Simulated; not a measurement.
# How the atoms of KTaO₃ vibrate

KTaO₃ (space group Pm3̄m, No. 221), with a = 3.951 Å. Drawn is one of the zone-centre modes. The arrows give direction and relative size of each atom's displacement. Modes computed with LDA by density-functional perturbation theory on 2 × 2 × 2 wavevectors (a plane-wave cutoff of 420 eV and 8 × 8 × 8 k-points), at the computed lattice constants.

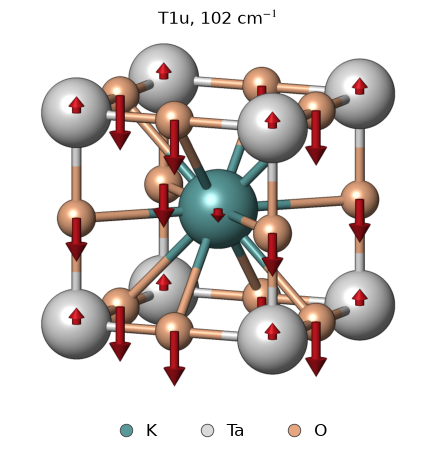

The T1u mode at 102 cm⁻¹ is threefold, so the motion can also point elsewhere; in it O has 69 % of the kinetic energy. The electric field that a polar vibration sets up near the zone centre splits off a longitudinal mode at a higher frequency, which isn't drawn here.

The lowest polar modes of KTaO₃ at the zone centre depend strongly on volume, functional and k-points, so their values here are no measure of the real ones.

Measured cost: 8.4 s on 1 × NVIDIA GB200 (shared by up to 2 runs) with 18 threads of Arm Neoverse V2, shared host (DFPT phonons, LDA, KTaO3, 5 atoms, k-mesh 8×8×8, cutoff 420 eV, q-mesh 2×2×2).
